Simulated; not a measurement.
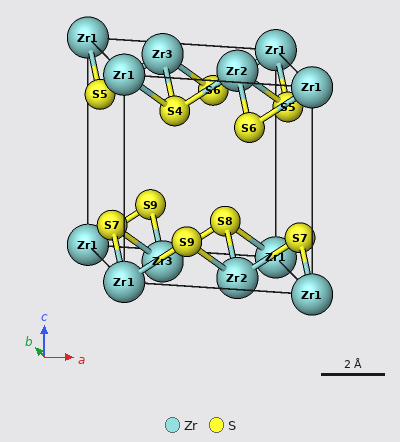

Figure 1. The input geometry (ball-and-stick view of the cell of the calculation, seen slightly off an axis; atoms are numbered from 1 in the order of the input). Near neighbours in the crystal (not all of them lie inside the picture): Zr has 6 S at 2.57 Å; S has 3 Zr at 2.57 Å.

**Single-point calculation, with input and output: ZrS₂**

ZrS₂ (9 atoms in the cell), computed with DFT PBE, scalar-relativistic, plane waves, PAW, no spin polarisation.

The structure derives from a Materials Project entry. It belongs to a series of runs on one base structure; here: band edges sought over the zone. Figures and captions count atoms from 1; the log counts them from 0 in places.

**Input file**
```yaml
crystal:
  lattice:
    - [5.5278126984, -3.1914841494, 0.0]
    - [0.0, 6.3829682989, 0.0]
    - [0.0, 0.0, 6.7579071905]
  atoms:
    - { symbol: Zr, position: [0.0, 0.0, 0.0] }
    - { symbol: Zr, position: [0.6666666667, 0.3333333333, 0.0] }
    - { symbol: Zr, position: [0.3333333333, 0.6666666667, 0.0] }
    - { symbol: S, position: [0.3333333333, 0.3333333333, 0.7856835772] }
    - { symbol: S, position: [0.0, 0.6666666667, 0.7856835772] }
    - { symbol: S, position: [0.6666666667, 0.0, 0.7856835772] }
    - { symbol: S, position: [0.0, 0.3333333333, 0.2143164228] }
    - { symbol: S, position: [0.6666666667, 0.6666666667, 0.2143164228] }
    - { symbol: S, position: [0.3333333333, 0.0, 0.2143164228] }
basis:
  ecutwfc: 420
kpoints:
  mp_grid: { grid: [6, 6, 6] }
  band_path: { path: [VBM, CBM], npoints: 2 }
hamiltonian:
  xc: pbe
scf:
  occupations: { method: gaussian, width: 0.01 }
output:
  forces: true
  stress: true
  eigenvalues: true
checkpoint:
  read: start.run
  write: ck
  compress: false
  write_wavefunctions: false
  write_every: 100000
```

Run on 2 threads of Arm Neoverse V1, 24 GiB of memory available, shared host.

Launch command:
```bash
dft run input.yaml --threads 2 --pin off --max-ram 5120MiB --backend cpu --events-out ev --progress --plain --runs-dir out
```

**What the program printed**
```
Engine: dft, aarch64-unknown-linux-gnu
Pseudopotentials: kind: paw
Pseudopotential: Zr, paw, valence charge 12, recommended cutoff 420 eV (normal), Zr.paw
Pseudopotential: S, paw, valence charge 6, recommended cutoff 420 eV (normal), S.paw
Functional definition: PBE
  parameter kappa = 0.804
  parameter beta = 0.06672455060314922
  exchange = pbe_x(kappa = kappa, mu = beta*pi^2/3)
  correlation = pbe_c(beta = beta)
Crystal: 9 atoms, lattice volume = 238.445 Å³
Basis set: ecut = 420 eV, 4715 PW (Γ), exchange–correlation on 90×90×96 points (8 copies of the dense FFT grid, shifted against one another)
Bands: 45, of which v1, the nominal top of the filled ones, is band 36 counted from 1 (35 counted from 0)
Symmetry: 36 space group operations
Space group: P-3m1 (ITA 164), of the structure as read, at distance tolerance 6.2e-5 Å
k-points: 34 of 216
Non-local potential: Zr, projectors of the file, l = 0: 3, l = 1: 2, l = 2: 2, l = 3: 2
Non-local potential: S, projectors of the file, l = 0: 2, l = 1: 2, l = 2: 2
PAW form: soft (Blöchl's): semilocal exchange-correlation on the pseudo side does not see the compensation charge
PAW one-centre angular grid: Zr, 590 points (default); XC on 64 Gauss nodes
PAW one-centre angular grid: S, 110 points (default); XC on 64 Gauss nodes
Initial density: read from a saved state, or passed on in memory by an earlier SCF of this step, an earlier step, the calling program or the single point that the run made first
Initial wavefunctions: pseudopotential atomic-orbital guess
Functional: x = pbe(κ = 0.804, μ = 0.2195149727645171), c = pbe(β = 0.06672455060314922)
iter 1 solved again at ethr=1.23e-7 eV; its pass at ethr=3.10e-3 eV (dr2=8.85e-5 eV) is discarded
SCF iter   1: F=—  HF=-17977.961188 eV  |F-HF|=—  |Δ(HF+E_count)|=         —  Δρ=6.96e-7  dr2=1.45e-9  ethr=1.23e-7  ⟨swp⟩=3.2  Hψ=11052  notcnv=0
eigensolver tolerance schedule: the retry pair's looser diagonalisation over-reported the residual by 61277.65 of it (diagonalisation noise at an unbounded share of the residual, at the tolerance the schedule requests for it); recorded, not acted on — ethr = c·dr2/N_el stays at c = 1.0e-1
preconditioner: auto → Resta (q_TF=auto, 2.235 Å⁻¹)  ε∞=6.5  [insulator: Δε(μ)=1.136 eV  Ē_g=7.133 eV  σ=0.010 eV  W_gap=1.00  n_scr=52 (ndim 8)  ℏωp=16.7 eV  f_vac=0.147  D(μ)=0.00/eV (n_scr^D=0)  ε∞_Penn≈6.5]
SCF iter   2: F=-17977.961188 eV  HF=-17977.961188 eV  |F-HF|=2.18e-11  |Δ(HF+E_count)|=   7.54e-8  Δρ=1.98e-7  dr2=7.46e-11  ethr=2.01e-12  ⟨swp⟩=6.5  Hψ=6264  notcnv=0
SCF 1 converged in 2 iterations: F = -17977.961188 eV  dr2 = 7.46e-11
  greatest PAW one-centre occupation: 0.995 electrons in one spin orbital (limit 2), on the Zr atom at site 2 (counted from 0), in its partial waves of l = 0
NSCF: frozen V_eff on 34 k-points
NSCF: frozen V_eff on 34 k-points
NSCF: frozen V_eff on 34 k-points
NSCF: frozen V_eff on 34 k-points
NSCF: frozen V_eff on 14 k-points
NSCF: frozen V_eff on 10 k-points
NSCF: frozen V_eff on 9 k-points
NSCF: frozen V_eff on 9 k-points
NSCF: frozen V_eff on 9 k-points
NSCF: frozen V_eff on 3 k-points
SCF converged after 2 iterations
Free energy (F): -17977.961188 eV
Harris-Foulkes:  -17977.961188 eV  (|F-HF|=2.18e-11)
Internal energy: -17977.961188 eV  (E = F + TS)
E sigma→0 (E₀):  -17977.961188 eV
Fermi energy:    5.578944 eV
--- Per-component energies (eV) ---
  E_band       = -631.362739
  E_kinetic    = 1636.870964
  E_local      = -5129.834802  (includes V_loc(G=0)·N_el)
  E_nonlocal   = 403.506274
  E_hartree    = 1912.313258
  E_xc         = -1069.353379
  E_vxc        = -1099.106552  (∫ρ·V_xc dr)
  E_paw        = -12461.326178  (= ΣΔE_a)
  E_vpaw       = -267.425730  (= ΣTr[D̂ρ^β])
  E_aug_tail   = 0.000082  (compensation charges beyond the density's cutoff)
  E_ewald      = -3270.137406
  E_smearing   = -0.000000  (= −TS)
  E_closure    = 0.000000  (closes the sum)
  Σ components = -17977.961188   (vs F -17977.961188, Δ=0.00e0)
--- Forces (eV/Å), atoms counted from 1 ---
  atom   1  Zr     0.00000000     0.00000000     0.00000000
  atom   2  Zr    -0.00000000    -0.00000000    -0.00000000
  atom   3  Zr     0.00000000     0.00000000     0.00000000
  atom   4  S      0.00000000     0.00000000    -0.00082672
  atom   5  S     -0.00000000    -0.00000000    -0.00082672
  atom   6  S     -0.00000000     0.00000000    -0.00082672
  atom   7  S     -0.00000000    -0.00000000     0.00082672
  atom   8  S      0.00000000     0.00000000     0.00082672
  atom   9  S     -0.00000000    -0.00000000     0.00082672
  max |Σ_I F_I| component: 3.08e-18 eV/Å
--- Stress (GPa, compression-positive) ---
        0.000385      -0.000000      -0.000000
       -0.000000       0.000385       0.000000
       -0.000000       0.000000       0.009109
  P = ⅓ Tr σ = 0.0033 GPa (0.033 kbar)
--- Band table (eV; the first three rows and the last of 34) ---
  k-point 0: bands = ["-43.8800", "-43.8600", "-43.8600", "-21.9581", "-21.9581", "-21.9581", "-21.9581", "-21.9336", "-21.8722", "-21.8722", "-21.7878", "-21.7878", "-7.3665", "-6.2031", "-6.2031", "-6.2031", "-6.2031", "-6.1612", "1.1714", "1.8555", "1.8555", "1.8555", "1.8555", "1.9237", "1.9237", "2.4005", "2.4005", "3.2071", "3.2071", "3.2071", "3.2071", "3.5572", "3.5572", "4.6135", "5.0112", "5.0112", "6.6982", "6.6982", "7.3722", "7.3722", "7.5144", "8.2324", "8.2324", "8.2324", "8.2324"]
  k-point 1: bands = ["-43.8800", "-43.8600", "-43.8600", "-21.9580", "-21.9580", "-21.9580", "-21.9580", "-21.9336", "-21.8722", "-21.8722", "-21.7878", "-21.7878", "-7.3551", "-6.2032", "-6.2032", "-6.2032", "-6.2032", "-6.1799", "1.2511", "1.8456", "1.8456", "1.8456", "1.8456", "1.9424", "1.9424", "2.4019", "2.4019", "3.2266", "3.2266", "3.2266", "3.2266", "3.5247", "3.5247", "4.4209", "5.0057", "5.0057", "6.6968", "6.6968", "7.3812", "7.3812", "7.5998", "8.1985", "8.1985", "8.1985", "8.1985"]
  k-point 2: bands = ["-43.8800", "-43.8600", "-43.8600", "-21.9580", "-21.9580", "-21.9580", "-21.9580", "-21.9336", "-21.8722", "-21.8722", "-21.7878", "-21.7878", "-7.3313", "-6.2183", "-6.2034", "-6.2034", "-6.2034", "-6.2034", "1.4316", "1.8266", "1.8266", "1.8266", "1.8266", "1.9822", "1.9822", "2.4046", "2.4046", "3.2650", "3.2650", "3.2650", "3.2650", "3.4580", "3.4580", "4.0463", "4.9948", "4.9948", "6.6939", "6.6939", "7.3987", "7.3987", "7.7321", "8.1341", "8.1341", "8.1341", "8.1341"]
  k-point 33: bands = ["-43.8667", "-43.8667", "-43.8667", "-21.9753", "-21.9753", "-21.9753", "-21.8920", "-21.8920", "-21.8920", "-21.8284", "-21.8284", "-21.8284", "-6.6062", "-6.6062", "-6.6062", "-6.2141", "-6.2141", "-6.2141", "1.4297", "1.4297", "1.4297", "2.0842", "2.0842", "2.0842", "2.6394", "2.6394", "2.6394", "2.6837", "2.6837", "2.6837", "4.0619", "4.0619", "4.0619", "4.3692", "4.3692", "4.3692", "6.3619", "6.3619", "6.3619", "8.1275", "8.1275", "8.1275", "8.5166", "8.5166", "8.5166"]
```

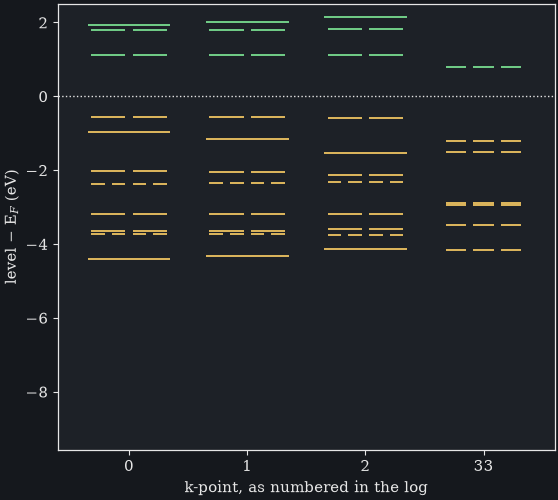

Figure 2. Kohn–Sham levels near the Fermi level (dotted) at the few k-points that the log prints; levels within 0.02 eV of each other stand side by side. Among these points the highest filled and lowest empty levels are 1.35 eV apart; the gap on the full mesh, 1.14 eV, has an edge at a point that isn't printed.

**Key numbers**

| quantity | value |
| --- | --- |
| outcome | converged |
| space group (tolerance 0.01 Å) | P-3m1 (164) |
| electrons treated | 72 |
| free energy | −17977.9612 eV |
| Fermi energy | 5.579 eV |
| gap on the k-point mesh | 1.14 eV |
| gap on the band path | 1.14 eV |
| pressure | 0.00 GPa |
| largest force (length of the vector) | 0.001 eV/Å |
| wall time | 31 s (CPU time 60 s) |
| peak memory | 0.64 GiB |
